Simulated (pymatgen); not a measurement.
# Site occupancy in a powder pattern: Ni for Cu in TlCu₂S₂

TlCu₂S₂ in the tetragonal space group I4/mmm, a = 3.777 Å and c = 13.379 Å. Kinematic patterns for neutrons of 2.41 Å, with 50 % of the Cu atoms replaced at random by Ni. Each pattern is scaled to its strongest line.

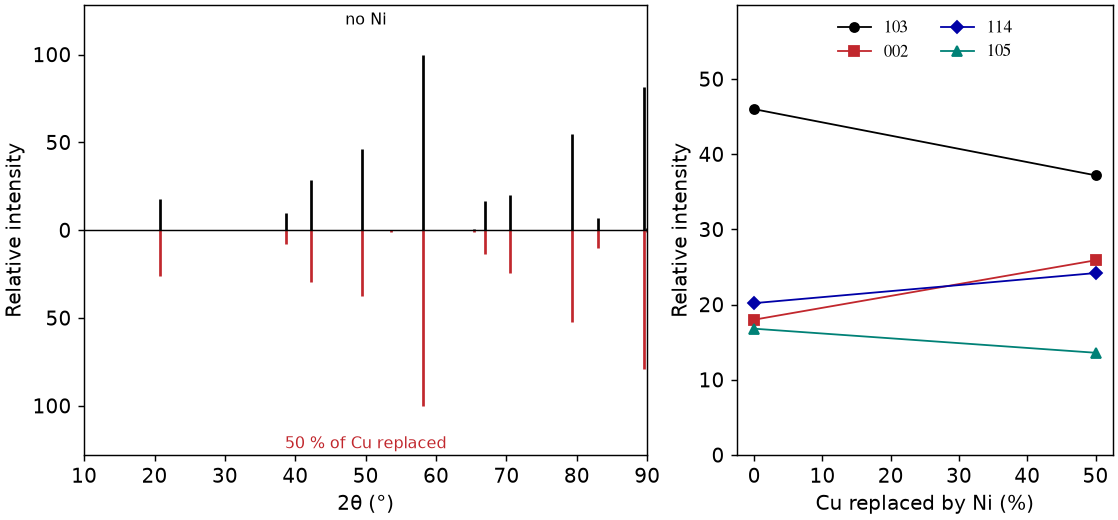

(103) at 49.43° changes most, from 46 % of the strongest line to 37 %. For neutrons Cu has a scattering length of 7.7 fm and Ni one of 10.3 fm, so the site's average goes to 9.0 fm. The cell was kept fixed, so the lines stay where they are; in a real solid solution the lattice constants would change too and shift them.

Unless a measurement is named, the values are calculated.

Measured cost of the runs behind these results (pymatgen, neutron powder pattern, TlCu2S2): 2 runs, 2.3 s each, on 1 thread of Arm Neoverse N1, shared host.
